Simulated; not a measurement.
**I: a trial structure relaxed**

Aim: relax a trial structure of I and see where it ends.

Program: an electronic-structure code. Level of theory: DFT PBE, scalar-relativistic, plane waves, PAW. These are calculated values, not measurements.

## Step 1: The structure to begin with

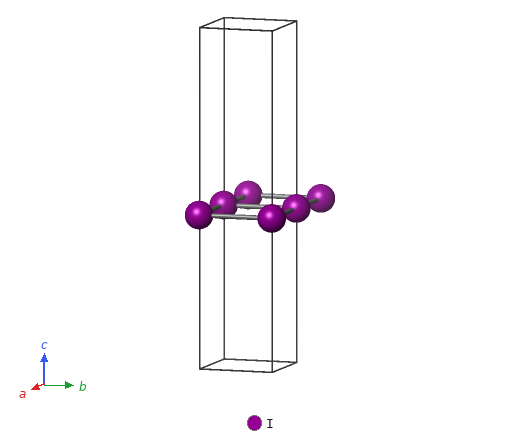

Start, viewed slightly off an axis; iodine purple. 3×2×1 cells are drawn.

Coordinates:

```cif
data_structure
_symmetry_space_group_name_H-M 'P 1'
_symmetry_Int_Tables_number 1
_cell_length_a 3.1145
_cell_length_b 3.1145
_cell_length_c 14.0000
_cell_angle_alpha 90.000
_cell_angle_beta 90.000
_cell_angle_gamma 90.000
_cell_volume 135.80
loop_
_atom_site_label
_atom_site_type_symbol
_atom_site_fract_x
_atom_site_fract_y
_atom_site_fract_z
_atom_site_occupancy
I1 I 0.50000 0.50000 0.50000 1
```

A structure generator made this guess: species swapped into a sheet modelled on a layer of Se. Its size is a rough estimate.

It is a sheet, periodic along a and b, with vacuum along c; volumes and pressures of the box carry no meaning, and space groups named for it are those of the box.

## Step 2: The guess as it stands, on a coarse mesh

Contents of input.yaml:

```yaml
crystal:
  lattice:
    - [3.11448265, 0.0, 0.0]
    - [0.0, 3.11448265, 0.0]
    - [0.0, 0.0, 14.0]
  atoms:
    - { symbol: I, position: [0.5, 0.5, 0.5] }
  periodic: [true, true, false]
basis:
  ecutwfc: 420
kpoints:
  mp_grid: { grid: [6, 6, 1] }
hamiltonian:
  xc: pbe
scf:
  occupations: { method: gaussian, width: 0.1 }
  lower_state_search: "off"
output:
  forces: true
  stress: true
  eigenvalues: true
```

Started as:

```sh
dft run input.yaml --threads 1 --pin off --max-ram 2048MiB --backend cpu --events-out ev --progress --plain --runs-dir out
```

Standard output (excerpt; [...] marks lines left out):

```text
Warning: crystal.periodic: the lattice vector that does not repeat stood 0.000° off the slab's normal, 14.000 Å along it as the deck builds it. The run solves the slab on a vector along the normal, 23.800 Å long, with every atom where it was (on the deck's vector they left 14.00 Å outside [...]
Warning: RAYON_NUM_THREADS=1 ignored (pool sized by the plan → 1); use --threads N
[...]
Pseudopotentials: kind: paw
Pseudopotential: I, paw, valence charge 17, recommended cutoff 420 eV (normal), I.paw
Functional definition: PBE
[...]
Crystal: 1 atoms, lattice volume = 230.860 Å³
Basis set: ecut = 420 eV, 4559 PW (Γ), exchange–correlation on 48×48×320 points (8 copies of the dense FFT grid, shifted against one another)
Bands: 13, of which v1, the nominal top of the filled ones, is band 9 counted from 1 (8 counted from 0)
Symmetry: 16 space group operations
Space group: P4/mmm (ITA 123), of the structure as read, at distance tolerance 6.1e-5 Å
k-points: 10 of 36
[...]
SCF iter   1: F=—  HF=-7512.674537 eV  |F-HF|=—  |Δ(HF+E_count)|=         —  Δρ=4.00e-4  dr2=3.28e-4  ethr=1.77e-3  ⟨swp⟩=11.5  Hψ=1160  notcnv=0
[...]
SCF iter   6: F=-7512.674931 eV  HF=-7512.674931 eV  |F-HF|=2.00e-8  |Δ(HF+E_count)|=   1.68e-7  Δρ=1.18e-6  dr2=2.64e-9  ethr=5.27e-10  ⟨swp⟩=11.7  Hψ=859  notcnv=0
[...]
SCF converged after 6 iterations
Free energy (F): -7512.674931 eV
[...]
E sigma→0 (E₀):  -7512.669929 eV
Entropy (-TS):   -0.010003 eV (-10.003 meV/atom)
Fermi energy:    -5.550628 eV
[...]
--- Forces (eV/Å), atoms counted from 1 ---
  atom   1  I      0.00000000    -0.00000000     0.00000000
[...]
--- 2D stress c σ (N/m, compression-positive) ---
        2.248550       0.000000       0.000000
        0.000000       2.248550       0.000000
        0.000000       0.000000       0.000000
  P = ½ c Tr σ = 2.2485 N/m
--- Band table (eV; the first three rows and the last of 10) ---
  k-point 0: bands = ["-50.7322", "-50.6938", "-50.4934", "-50.4934", "-50.4412", "-19.5286", "-8.7844", "-4.1668", "-4.1668", "-1.2329 (-1.2331°)", "-0.2111 (-0.2293°)", "0.5053", "0.8685"]
[...]
  ° read free of the cell's end (the report's vacuum.weakly_bound_levels)
```

Run time: 2 s. Hardware: 1 thread of Arm Neoverse V2, shared host; peak memory 0.36 GiB.

Read-out: largest force 0.00 eV/Å, gap on this mesh none (metal). A cheap, loose relaxation comes first.

## Step 3: Rough relaxation on the coarse mesh

input.yaml, as its differences from that of step 2:

```diff
@@ -21 +21,6 @@
   eigenvalues: true
+relax:
+  adjacent_minimum: "off"
+  f_tol: 0.04
+  max_steps: 70
+  cell: { stress_2d_tol: 0.16 }
```

Started as:

```sh
dft run input.yaml --threads 1 --pin off --max-ram 2048MiB --backend cpu --events-out ev --progress --plain --runs-dir out
```

Standard output:

```text
Warning: crystal.periodic: the lattice vector that does not repeat stood 0.000° off the slab's normal, 14.000 Å along it as the deck builds it. The run solves the slab on a vector along the normal, 23.800 Å long, with every atom where it was (on the deck's vector they left 14.00 Å outside them, and the widest stretch free of ions among them is 0.00 Å). A fractional position that the run reports is one of the run's cell, which starts as this one, and not of the deck's: it goes into a deck with that cell's vectors. The slab on that cell runs as it stands in a deck that lists each atom with its symbol and moment, types crystal.periodic and leaves out crystal.checkpoint, crystal.saddle_side, crystal.structure_sha256, crystal.space_group, crystal.setting, crystal.reduce_to_primitive, crystal.supercell, crystal.defects and each atom's wyckoff. Where those keys changed the vectors of the plane, lay the indices of each lattice_plane and lattice_line anew on these rows. Along the normal they count this vector already. An outside_sphere can name other atoms there (type this run's as sites). In the order of the run's atom list the slab is: crystal.lattice: [[3.11448265, 0.0, 0.0], [0.0, 3.11448265, 0.0], [0.0, 0.0, 23.8]]; position: [0.5, 0.5, 0.2941176470588235];
Warning: RAYON_NUM_THREADS=1 ignored (pool sized by the plan → 1); use --threads N
crystal.periodic: the lattice vector that does not repeat stood 0.000° off the slab's normal, 14.000 Å along it as the deck builds it. The run solves the slab on a vector along the normal, 23.800 Å long, with every atom where it was (on the deck's vector they left 14.00 Å outside them, and the widest stretch free of ions among them is 0.00 Å). A fractional position that the run reports is one of the run's cell, which starts as this one, and not of the deck's: it goes into a deck with that cell's vectors. The slab on that cell runs as it stands in a deck that lists each atom with its symbol and moment, types crystal.periodic and leaves out crystal.checkpoint, crystal.saddle_side, crystal.structure_sha256, crystal.space_group, crystal.setting, crystal.reduce_to_primitive, crystal.supercell, crystal.defects and each atom's wyckoff. Where those keys changed the vectors of the plane, lay the indices of each lattice_plane and lattice_line anew on these rows. Along the normal they count this vector already. An outside_sphere can name other atoms there (type this run's as sites). In the order of the run's atom list the slab is: crystal.lattice: [[3.11448265, 0.0, 0.0], [0.0, 3.11448265, 0.0], [0.0, 0.0, 23.8]]; position: [0.5, 0.5, 0.2941176470588235];
Engine: dft, aarch64-unknown-linux-gnu
Pseudopotentials: kind: paw
Pseudopotential: I, paw, valence charge 17, recommended cutoff 420 eV (normal), I.paw
Functional definition: PBE
  parameter kappa = 0.804
  parameter beta = 0.06672455060314922
  exchange = pbe_x(kappa = kappa, mu = beta*pi^2/3)
  correlation = pbe_c(beta = beta)
Crystal: 1 atoms, lattice volume = 230.860 Å³
Basis set: ecut = 420 eV, 4559 PW (Γ), exchange–correlation on 48×48×320 points (8 copies of the dense FFT grid, shifted against one another)
Bands: 13, of which v1, the nominal top of the filled ones, is band 9 counted from 1 (8 counted from 0)
Symmetry: 16 space group operations
Space group: P4/mmm (ITA 123), of the structure as read, at distance tolerance 6.1e-5 Å
k-points: 10 of 36
Non-local potential: I, projectors of the file, l = 0: 2, l = 1: 2, l = 2: 2, l = 3: 2
PAW form: soft (Blöchl's): semilocal exchange-correlation on the pseudo side does not see the compensation charge
PAW one-centre angular grid: I, 590 points (default); XC on 64 Gauss nodes
Initial density: superposition of atomic densities (neutral atoms: chi_scale 0, normalization atom), corrected by the library's trained network
Initial wavefunctions: pseudopotential atomic-orbital guess
Functional: x = pbe(κ = 0.804, μ = 0.2195149727645171), c = pbe(β = 0.06672455060314922)
SCF iter   1: F=—  HF=-7512.674537 eV  |F-HF|=—  |Δ(HF+E_count)|=         —  Δρ=4.00e-4  dr2=3.28e-4  ethr=1.77e-3  ⟨swp⟩=11.5  Hψ=1160  notcnv=0
preconditioner: auto → LDOS  [insulator: Δε(μ)=0.426 eV  Ē_g=11.646 eV  σ=0.100 eV  W_gap=0.75  n_scr=12 (ndim 8)  ℏωp=6.5 eV  f_vac=0.805  D(μ)=2.00/eV (n_scr^D=8)  ε∞_Penn≈1.3  β→1.0]
SCF iter   2: F=—  HF=-7512.675043 eV  |F-HF|=—  |Δ(HF+E_count)|=   5.06e-4  Δρ=3.66e-4  dr2=2.01e-4  ethr=1.93e-6  ⟨swp⟩=4.5  Hψ=469  notcnv=0  defer=5
SCF iter   3: F=—  HF=-7512.674913 eV  |F-HF|=—  |Δ(HF+E_count)|=   1.30e-4  Δρ=7.49e-5  dr2=1.56e-5  ethr=1.18e-6  ⟨swp⟩=2.1  Hψ=225  notcnv=0  defer=5
SCF iter   4: F=—  HF=-7512.674929 eV  |F-HF|=—  |Δ(HF+E_count)|=   1.66e-5  Δρ=3.27e-5  dr2=1.20e-6  ethr=9.17e-8  ⟨swp⟩=2.8  Hψ=217  notcnv=0  defer=5
iter 5 did not close the SCF: its close was put off for the readings that it lacked (scf_convergence_deferred on its scf_iter line)
SCF iter   5: F=-7512.674931 eV  HF=-7512.674931 eV  |F-HF|=1.79e-7  |Δ(HF+E_count)|=   1.30e-6  Δρ=5.56e-6  dr2=8.96e-8  ethr=7.08e-9  ⟨swp⟩=3.0  Hψ=252  notcnv=0  defer=5
iter 6 did not close the SCF: its close was put off until two iterations running show no level that it waits for move by more than its bar (scf_convergence_deferred on its scf_iter line)
SCF iter   6: F=-7512.674931 eV  HF=-7512.674931 eV  |F-HF|=2.00e-8  |Δ(HF+E_count)|=   1.68e-7  Δρ=1.18e-6  dr2=2.64e-9  ethr=5.27e-10  ⟨swp⟩=11.7  Hψ=859  notcnv=0
iter 7 did not close the SCF: its close was put off until two iterations running show no level that it waits for move by more than its bar (scf_convergence_deferred on its scf_iter line)
SCF iter   7: F=-7512.674931 eV  HF=-7512.674931 eV  |F-HF|=2.89e-9  |Δ(HF+E_count)|=   1.73e-8  Δρ=3.39e-7  dr2=2.85e-10  ethr=1.55e-11  ⟨swp⟩=4.6  Hψ=550  notcnv=0
SCF iter   8: F=-7512.674931 eV  HF=-7512.674931 eV  |F-HF|=2.31e-10  |Δ(HF+E_count)|=   2.76e-9  Δρ=3.56e-8  dr2=1.77e-12  ethr=1.67e-12  ⟨swp⟩=3.9  Hψ=530  notcnv=0
SCF 1 converged in 8 iterations: F = -7512.674931 eV  dr2 = 1.77e-12
relax step   1: F+E_penalty+E_count = -7512.67493096 eV  Δ(F+E_penalty+E_count) = +0.000e0 eV  max|allowed force component| = 0.000e0 eV/Å  Δτ_max = 0.0000 Å  P = +2.249 N/m  Ω = 230.860 Å³  fix = [c, alpha, beta]  reactions: c +0.000 N/m  (8 SCF iters, dr2 threshold 1.00e-7 eV, accepted)
Crystal: 1 atoms, lattice volume = 242.348 Å³
Basis set: ecut = 420 eV, 4767 PW (Γ), exchange–correlation on 48×48×320 points (8 copies of the dense FFT grid, shifted against one another)
Initial density: handed on by an earlier stage of this run
Initial wavefunctions: those handed on with the density
iter 1 solved again at ethr=6.16e-6 eV; its pass at ethr=3.10e-3 eV (dr2=1.05e-3 eV) is discarded
SCF iter   1: F=—  HF=-7512.719448 eV  |F-HF|=—  |Δ(HF+E_count)|=         —  Δρ=4.17e-4  dr2=8.22e-4  ethr=6.16e-6  ⟨swp⟩=3.5  Hψ=1227  notcnv=0
preconditioner: auto → LDOS  [insulator: Δε(μ)=0.366 eV  Ē_g=11.537 eV  σ=0.100 eV  W_gap=0.75  n_scr=12 (ndim 8)  ℏωp=6.3 eV  f_vac=0.806  D(μ)=2.01/eV (n_scr^D=8)  ε∞_Penn≈1.3  β→1.0]
SCF iter   2: F=—  HF=-7512.719140 eV  |F-HF|=—  |Δ(HF+E_count)|=   3.08e-4  Δρ=1.68e-4  dr2=5.58e-5  ethr=4.83e-6  ⟨swp⟩=3.0  Hψ=249  notcnv=0
SCF iter   3: F=—  HF=-7512.719184 eV  |F-HF|=—  |Δ(HF+E_count)|=   4.48e-5  Δρ=7.42e-5  dr2=1.89e-5  ethr=3.29e-7  ⟨swp⟩=2.5  Hψ=232  notcnv=0
SCF iter   4: F=—  HF=-7512.719179 eV  |F-HF|=—  |Δ(HF+E_count)|=   5.23e-6  Δρ=1.60e-5  dr2=3.84e-7  ethr=1.11e-7  ⟨swp⟩=2.8  Hψ=239  notcnv=0
iter 5 did not close the SCF: its close was put off until two iterations running show no level that it waits for move by more than its bar (scf_convergence_deferred on its scf_iter line)
SCF iter   5: F=-7512.719180 eV  HF=-7512.719180 eV  |F-HF|=7.80e-8  |Δ(HF+E_count)|=   9.33e-7  Δρ=2.64e-6  dr2=1.20e-8  ethr=5.88e-10  ⟨swp⟩=13.4  Hψ=890  notcnv=0
iter 6 did not close the SCF: its close was put off until two iterations running show no level that it waits for move by more than its bar (scf_convergence_deferred on its scf_iter line)
SCF iter   6: F=-7512.719180 eV  HF=-7512.719180 eV  |F-HF|=1.43e-8  |Δ(HF+E_count)|=   6.75e-8  Δρ=5.35e-7  dr2=5.49e-10  ethr=7.04e-11  ⟨swp⟩=4.2  Hψ=579  notcnv=0
SCF iter   7: F=-7512.719180 eV  HF=-7512.719180 eV  |F-HF|=1.76e-9  |Δ(HF+E_count)|=   1.27e-8  Δρ=1.04e-7  dr2=1.28e-11  ethr=3.23e-12  ⟨swp⟩=3.6  Hψ=517  notcnv=0
SCF 2 converged in 7 iterations: F = -7512.719180 eV  dr2 = 1.28e-11
relax step   2: F+E_penalty+E_count = -7512.71918023 eV  Δ(F+E_penalty+E_count) = -4.425e-2 eV  max|allowed force component| = 0.000e0 eV/Å  Δτ_max = 0.0000 Å  P = +0.790 N/m  Ω = 242.348 Å³  energy of the carried Pulay correction = -2.289e-4 eV  fix = [c, alpha, beta]  reactions: c +0.000 N/m  (7 SCF iters, dr2 threshold 1.00e-7 eV, accepted)
Crystal: 1 atoms, lattice volume = 248.927 Å³
Basis set: ecut = 420 eV, 4927 PW (Γ), exchange–correlation on 48×48×320 points (8 copies of the dense FFT grid, shifted against one another)
iter 1 solved again at ethr=1.70e-6 eV; its pass at ethr=3.10e-3 eV (dr2=2.89e-4 eV) is discarded
SCF iter   1: F=—  HF=-7512.727122 eV  |F-HF|=—  |Δ(HF+E_count)|=         —  Δρ=2.06e-4  dr2=2.00e-4  ethr=1.70e-6  ⟨swp⟩=3.9  Hψ=1206  notcnv=0
preconditioner: auto → LDOS  [insulator: Δε(μ)=0.335 eV  Ē_g=11.494 eV  σ=0.100 eV  W_gap=0.75  n_scr=12 (ndim 8)  ℏωp=6.2 eV  f_vac=0.806  D(μ)=2.03/eV (n_scr^D=8)  ε∞_Penn≈1.3  β→1.0]
SCF iter   2: F=—  HF=-7512.727050 eV  |F-HF|=—  |Δ(HF+E_count)|=   7.20e-5  Δρ=8.56e-5  dr2=1.42e-5  ethr=1.18e-6  ⟨swp⟩=3.1  Hψ=233  notcnv=0
SCF iter   3: F=—  HF=-7512.727060 eV  |F-HF|=—  |Δ(HF+E_count)|=   1.04e-5  Δρ=3.76e-5  dr2=5.09e-6  ethr=8.34e-8  ⟨swp⟩=2.5  Hψ=234  notcnv=0
iter 4 did not close the SCF: its close was put off until two iterations running show no level that it waits for move by more than its bar (scf_convergence_deferred on its scf_iter line)
SCF iter   4: F=-7512.727060 eV  HF=-7512.727059 eV  |F-HF|=3.26e-7  |Δ(HF+E_count)|=   7.07e-7  Δρ=7.63e-6  dr2=9.34e-8  ethr=5.88e-10  ⟨swp⟩=10.8  Hψ=1043  notcnv=0
iter 5 did not close the SCF: its close was put off until two iterations running show no level that it waits for move by more than its bar (scf_convergence_deferred on its scf_iter line)
SCF iter   5: F=-7512.727060 eV  HF=-7512.727060 eV  |F-HF|=3.06e-8  |Δ(HF+E_count)|=   3.12e-7  Δρ=1.31e-6  dr2=2.86e-9  ethr=5.50e-10  ⟨swp⟩=6.0  Hψ=647  notcnv=0
iter 6 did not close the SCF: its close was put off until two iterations running show no level that it waits for move by more than its bar (scf_convergence_deferred on its scf_iter line)
SCF iter   6: F=-7512.727060 eV  HF=-7512.727060 eV  |F-HF|=5.80e-9  |Δ(HF+E_count)|=   2.57e-8  Δρ=2.68e-7  dr2=1.25e-10  ethr=1.68e-11  ⟨swp⟩=3.8  Hψ=537  notcnv=0
SCF iter   7: F=-7512.727060 eV  HF=-7512.727060 eV  |F-HF|=7.21e-10  |Δ(HF+E_count)|=   5.11e-9  Δρ=4.98e-8  dr2=2.93e-12  ethr=1.00e-12  ⟨swp⟩=3.0  Hψ=486  notcnv=0
SCF 3 converged in 7 iterations: F = -7512.727060 eV  dr2 = 2.93e-12
relax step   3: F+E_penalty+E_count = -7512.72705968 eV  Δ(F+E_penalty+E_count) = -7.879e-3 eV  max|allowed force component| = 0.000e0 eV/Å  Δτ_max = 0.0000 Å  P = +0.160 N/m  Ω = 248.927 Å³  energy of the carried Pulay correction = -3.550e-4 eV  fix = [c, alpha, beta]  reactions: c +0.000 N/m  (7 SCF iters, dr2 threshold 1.00e-7 eV, accepted)
Initial wavefunctions: pseudopotential atomic-orbital guess (no wavefunctions were taken with the density)
iter 1 solved again at ethr=3.59e-7 eV; its pass at ethr=3.10e-3 eV (dr2=6.10e-5 eV) is discarded
SCF iter   1: F=—  HF=-7512.711039 eV  |F-HF|=—  |Δ(HF+E_count)|=         —  Δρ=4.39e-4  dr2=1.24e-5  ethr=3.59e-7  ⟨swp⟩=6.0  Hψ=1686  notcnv=0
preconditioner: auto → LDOS  [insulator: Δε(μ)=0.335 eV  Ē_g=11.352 eV  σ=0.100 eV  W_gap=0.75  n_scr=12 (ndim 8)  ℏωp=6.2 eV  f_vac=0.806  D(μ)=2.03/eV (n_scr^D=8)  ε∞_Penn≈1.3  β→1.0]
SCF iter   2: F=—  HF=-7512.727343 eV  |F-HF|=—  |Δ(HF+E_count)|=   1.63e-2  Δρ=1.56e-5  dr2=2.19e-6  ethr=7.29e-8  ⟨swp⟩=3.2  Hψ=253  notcnv=0
SCF iter   3: F=—  HF=-7512.727332 eV  |F-HF|=—  |Δ(HF+E_count)|=   1.13e-5  Δρ=6.50e-6  dr2=1.02e-7  ethr=1.29e-8  ⟨swp⟩=2.5  Hψ=162  notcnv=0
SCF iter   4: F=—  HF=-7512.727346 eV  |F-HF|=—  |Δ(HF+E_count)|=   1.42e-5  Δρ=1.26e-6  dr2=2.84e-9  ethr=6.01e-10  ⟨swp⟩=3.4  Hψ=196  notcnv=0
SCF iter   5: F=—  HF=-7512.727346 eV  |F-HF|=—  |Δ(HF+E_count)|=   5.41e-8  Δρ=3.90e-7  dr2=5.64e-10  ethr=1.67e-11  ⟨swp⟩=3.0  Hψ=222  notcnv=0
SCF iter   6: F=—  HF=-7512.727346 eV  |F-HF|=—  |Δ(HF+E_count)|=  1.83e-10  Δρ=2.07e-7  dr2=1.09e-10  ethr=3.32e-12  ⟨swp⟩=2.9  Hψ=225  notcnv=0
iter 7 met the thresholds in force, and the SCF goes on: an eigenvalue changes by 2.04 meV, over its tolerance of 1.01 meV (output.eigenvalues, Limitations)
SCF iter   7: F=-7512.727346 eV  HF=-7512.727346 eV  |F-HF|=7.00e-10  |Δ(HF+E_count)|=   8.26e-9  Δρ=4.95e-8  dr2=8.31e-12  ethr=1.00e-12  ⟨swp⟩=11.4  Hψ=727  notcnv=0
SCF iter   8: F=-7512.727346 eV  HF=-7512.727346 eV  |F-HF|=1.36e-11  |Δ(HF+E_count)|=  6.86e-10  Δρ=7.87e-9  dr2=2.21e-13  ethr=1.00e-12  ⟨swp⟩=3.9  Hψ=472  notcnv=0
SCF 4 converged in 8 iterations: F = -7512.727346 eV  dr2 = 2.21e-13
relax step   4: F+E_penalty+E_count = -7512.72734593 eV  Δ(F+E_penalty+E_count) = -2.863e-4 eV  max|allowed force component| = 0.000e0 eV/Å  Δτ_max = 0.0000 Å  P = +0.157 N/m  Ω = 248.927 Å³  fix = [c, alpha, beta]  reactions: c +0.000 N/m  stress off target by 1.57e-1 N/m on what of the cell is left free  SCF on the basis re-selected at this cell (its energy is not comparable with the rows above)  (8 SCF iters)
basis re-selected at this cell: Δ(F+E_penalty+E_count) = -2.863e-4 eV, ΔP = -0.003 N/m vs the last step (what re-selecting the basis moved, of the pressure what is left beyond the Pulay correction that the steps carried, after the strain that the cell walked since its last selection, with what the two solves' SCF thresholds leave and, on support functions, any second-order correction that the steps lacked; it is no measure of the basis error at this ecutwfc). This SCF's stress stands 1.57e-1 N/m from its target on what of the cell is left free (relax.cell.stress_2d_tol is 1.60e-1 N/m) and its largest allowed force component is 0.00e0 eV/Å (relax.f_tol is 4.00e-2 eV/Å): within both
SCF converged after 8 iterations
an eigenvalue changed by more than its tolerance at an iteration that met the thresholds in force, so the SCF went on 1 time: the last check found none over its tolerance
Free energy (F): -7512.727346 eV
Harris-Foulkes:  -7512.727346 eV  (|F-HF|=1.36e-11)
Internal energy: -7512.717174 eV  (E = F + TS)
E sigma→0 (E₀):  -7512.722260 eV
Entropy (-TS):   -0.010172 eV (-10.172 meV/atom)
Fermi energy:    -5.918693 eV
--- Per-component energies (eV) ---
  E_band       = -582.198533
  E_kinetic    = 188.118914
  E_local      = -15052.333659  (includes V_loc(G=0)·N_el)
  E_nonlocal   = -92.326344
  E_hartree    = 7457.581893
  E_xc         = -127.637463
  E_vxc        = -127.920923  (∫ρ·V_xc dr)
  E_paw        = -4814.153120  (= ΣΔE_a)
  E_vpaw       = -412.900301  (= ΣTr[D̂ρ^β])
  E_aug_tail   = -0.000010  (compensation charges beyond the density's cutoff)
  E_ewald      = 4928.032615
  E_smearing   = -0.010172  (= −TS)
  E_closure    = -0.000000  (closes the sum)
  Σ components = -7512.727346   (vs F -7512.727346, Δ=0.00e0)
--- Forces (eV/Å), atoms counted from 1 ---
  atom   1  I      0.00000000     0.00000000     0.00000000
  max |Σ_I F_I| component: 4.73e-30 eV/Å
--- 2D stress c σ (N/m, compression-positive) ---
        0.156867       0.000000       0.000000
        0.000000       0.156867       0.000000
        0.000000       0.000000       0.000000
  P = ½ c Tr σ = 0.1569 N/m
--- Band table (eV; the first three rows and the last of 10) ---
  k-point 0: bands = ["-50.8156", "-50.7936", "-50.5891", "-50.5891", "-50.5296", "-19.1918", "-8.5476", "-4.7302", "-4.7302", "-1.1738 (-1.1740°)", "-0.2048 (-0.2230°)", "0.5165", "0.8715"]
  k-point 1: bands = ["-50.8108", "-50.7950", "-50.5906", "-50.5890", "-50.5278", "-18.9307", "-8.2798", "-6.7603", "-4.5171", "-0.7680 (-0.7682°)", "0.1511 (0.1369°)", "0.9166", "1.2305"]
  k-point 2: bands = ["-50.8015", "-50.7980", "-50.5937", "-50.5887", "-50.5241", "-18.2981", "-9.4440", "-7.6352", "-4.0377", "0.3992 (0.3990°)", "0.5084 (0.5082°)", "1.7786", "2.1064"]
  k-point 9: bands = ["-50.8058", "-50.7770", "-50.5947", "-50.5947", "-50.5157", "-16.5846", "-9.3991", "-9.3991", "-6.0526", "-1.4416", "2.0831", "2.0831", "4.4350"]
  ° read free of the cell's end (the report's vacuum.weakly_bound_levels)
--- Relaxed structure (3 steps of the walk, 3 accepted, 1 SCFs on fresh bases) ---
  F+E_penalty+E_count = -7512.72734593 eV   max|allowed force component| = 0.000e0 eV/Å   (the final SCF, on the basis selected at the relaxed cell)
  cell:  # Å, volume = 248.9267 Å³
    - [3.234054233942067, 0.0, 0.0]
    - [0.0, 3.234054233942067, 0.0]
    - [0.0, 0.0, 23.8]
  atoms:
    - { symbol: I, position: [0.5, 0.5, 0.2941176470588235] }
```

Wall time 11 s (1 thread of Arm Neoverse V2, shared host); peak memory 0.39 GiB.

The steps of the relaxation:

```
step  energy from step 1 (eV/cell)  largest force component (eV/Å)  area (Å²)
   1                        0.0000                          0.0000      9.700
   2                       -0.0442                          0.0000     10.183
   3                       -0.0521                          0.0000     10.459
   4                       -0.0524                          0.0000     10.459
```

Step 1 is the start. The plane-wave basis is chosen anew at step 4, where the geometry repeats and the energy can jump. The program itself set the box along c to 23.8 Å, to cut off the images.

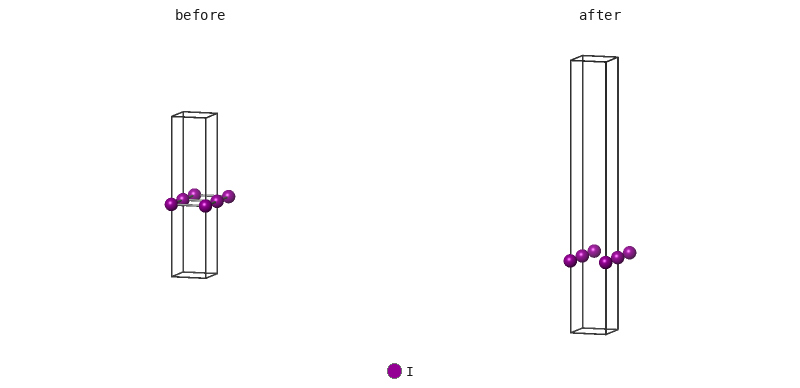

The sheet before (left) and after (right) the relaxation, at one scale.

```
                                                 before            after
                                 a (Å)            3.114            3.234
                                 b (Å)            3.114            3.234
                                 γ (°)             90.0             90.0
                        area (Å²/atom)             9.70            10.46
thickness between outermost nuclei (Å)             0.00             0.00
                 shortest distance (Å)            3.114            3.234
                           layer group  p4/mmm (No. 61)  p4/mmm (No. 61)
```

(Continued in part 2 of 2.)
